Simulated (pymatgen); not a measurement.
# Ba₂Ti₆O₁₃: powder lines when the lattice is scaled

Ba₂Ti₆O₁₃ in the monoclinic space group C2/m; a = 15.040 Å, b = 3.964 Å, c = 9.106 Å and β = 98.1° (computed by DFT). Kinematic patterns for Cu Kα radiation (1.5418 Å), computed for this cell and for copies with all axes scaled by −2.0 % and +2.0 %.

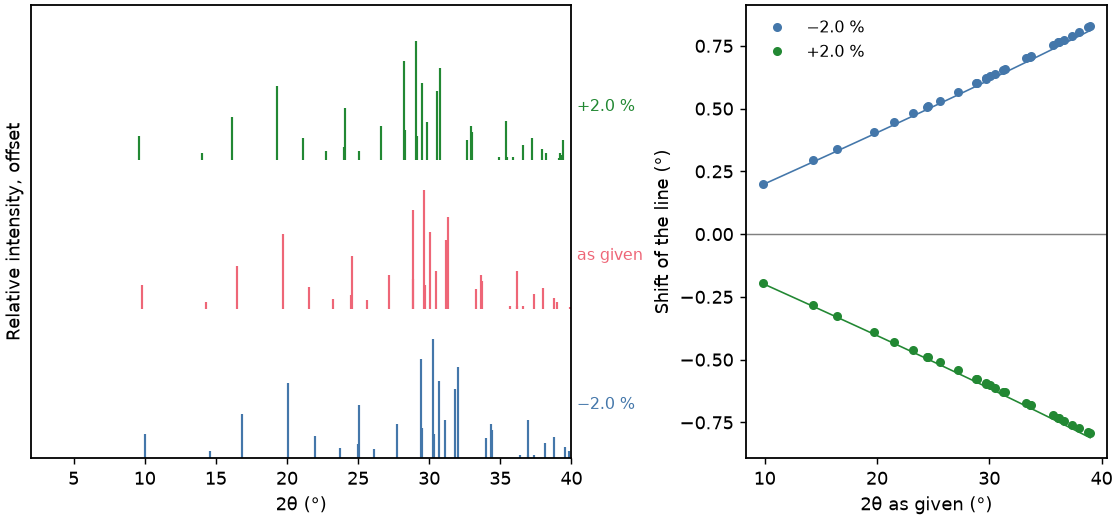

When every axis shrinks by 2.0 %, (001) at 9.81° moves by 0.20° and (601) at 38.98° by 0.83°. Differentiating Bragg's law gives Δ(2θ) = −2 tan θ · Δd/d (the curves on the right), so the same strain shifts lines at high angles most. That's why lattice constants are best taken from them. Whether Ba₂Ti₆O₁₃ takes this structure at room conditions isn't tested here.

Run times and hardware (pymatgen, X-ray powder pattern, Ba2Ti6O13): 3 runs, 1.1 s each, on 1 thread of Arm Neoverse V2, shared host.
